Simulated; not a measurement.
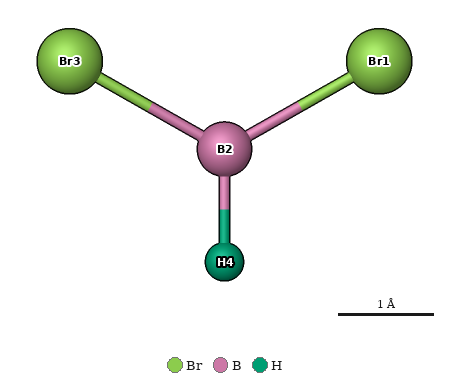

**Figure 1.** The input geometry (ball-and-stick view, seen at a tilt; atoms are numbered from 1 in the order of the input). Bond lengths as drawn: B–Br 1.89 Å and B–H 1.19 Å.

# Single-point calculation of BHBr₂ (charge +1)

BHBr₂, charge +1, multiplicity 2, computed with UKS B2GP-PLYP/cc-pVDZ.

The geometry comes from this level: PBE0-D4/def2-TZVP. Figures and captions count atoms from 1; the log counts them from 0 in places.

**The input**
```yaml
crystal:
  periodic: [false, false, false]
  atoms:
    - {symbol: Br, position_ang: [0.741772, 0.216791, 1.641631]}
    - {symbol: B, position_ang: [-0.143576, 0.036576, -0.019427]}
    - {symbol: Br, position_ang: [0.723164, -0.718355, -1.520836]}
    - {symbol: H, position_ang: [-1.265860, 0.404688, -0.121668]}
basis:
  gaussian: {orbitals: cc-pVDZ}
total_charge: 1
magnetization: {spin_polarized: true, initial_magnetization: 1}
hamiltonian: {xc: {name: B2GP-PLYP}, pseudopotentials: {relativity: none}}
output: {forces: true}
```

Run on 4 threads of Arm Neoverse V1, 23 GiB of memory available, shared host.

Command:
```bash
dft run in.yaml --threads 4 --pin off --events-out ev --progress --plain --max-ram 10444MiB
```

**Log**
```
Functional definition: B2GP-PLYP
  name "B2GP-PLYP"
  cite "Karton, Tarnopolsky, Lamère, Schatz & Martin, J. Phys. Chem. A 112, 12868 (2008) doi:10.1021/jp801805p"
  cite "Becke, Phys. Rev. A 38, 3098 (1988) doi:10.1103/PhysRevA.38.3098"
  cite "Lee, Yang & Parr, Phys. Rev. B 37, 785 (1988) doi:10.1103/PhysRevB.37.785"
  parameter a = 0.65
  parameter c = 0.36
  exchange = (1 - a)*b88_x + a*exact_x
  correlation = (1 - c)*lyp_c + c*(mp2_os + mp2_ss)
805 factors; integrals over basis functions are off by at most 1.0e-3 eV
mean field evaluation 1: about -140737.7839 eV, gradient 7.2e0 eV
mean field evaluation 2: about -140737.7854 eV, gradient 7.2e0 eV
mean field evaluation 4: about -140738.2080 eV, gradient 1.4e0 eV
mean field evaluation 8: about -140738.2220 eV, gradient 2.3e-2 eV
mean field evaluation 16: about -140738.2221 eV, gradient 2.4e-3 eV
mean field evaluation 32: about -140738.2458 eV, gradient 1.3e0 eV
mean field -140738.26911316 eV, -5172.0359940837 hartree, gradient 2.2e-6 eV, S^2 0.756388; 4 other end points of the search recorded, 0 dependent functions left out
19 core orbitals not correlated: weight in the atoms' cores, before any rotation towards them, 1.000 or more for the frozen orbitals, at most 0.000 for the correlated occupied ones
reference -140738.26921279 eV, -5172.0359977448 hartree; 19, 18 occupied and 35, 36 virtual orbitals, 805 factors
second order -10.23707255 eV of doubles, -0.00000000 eV of singles
the calculation of the forces begins
Total energy: -140741.95455890 eV, -5172.1714317165 hartree
Atom 0 at     0.741772     0.216791     1.641631 Å, force     0.764017    -0.205930     0.219600 eV/Å
Atom 1 at    -0.143576     0.036576    -0.019427 Å, force    -1.196762     0.062982    -1.215561 eV/Å
Atom 2 at     0.723164    -0.718355    -1.520836 Å, force     0.511615     0.032764     0.720115 eV/Å
Atom 3 at    -1.265860     0.404688    -0.121668 Å, force    -0.078870     0.110183     0.275846 eV/Å
Dipole moment:    -0.172812     0.186664     0.420724 e Å
```

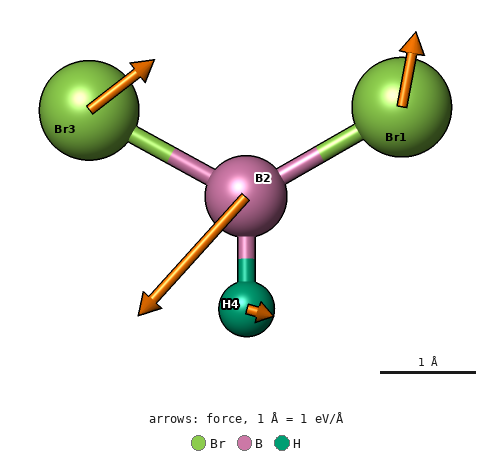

**Figure 2.** Forces on the atoms as orange arrows (ball-and-stick view, seen at a tilt; atoms are numbered from 1 in the order of the input). The largest act on B2 (1.71 eV/Å); Br3 (0.88 eV/Å); Br1 (0.82 eV/Å). The geometry is not a stationary point of this energy.

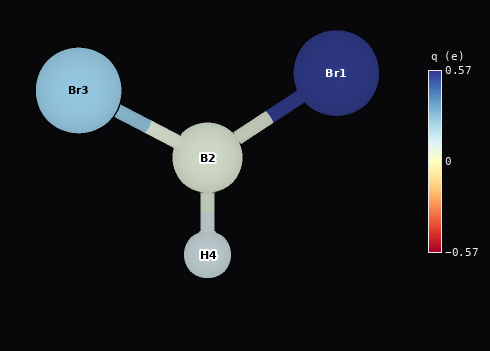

**Figure 3.** Mulliken charges, as the colour of each atom (ball-and-stick view, seen at a tilt; atoms are numbered from 1 in the order of the input). By element: Br +0.28 to +0.54, B +0.07 and H +0.11 e.

**Key numbers**

- outcome: converged
- total energy: −140741.9546 eV
- mean-field energy: −140738.2692 eV
- ⟨S²⟩: 0.756
- SCF solution under orbital rotations: stable
- largest force (length of the vector): 1.707 eV/Å
- wall time: 7.5 s (CPU time 28 s)
- peak memory: 0.27 GiB
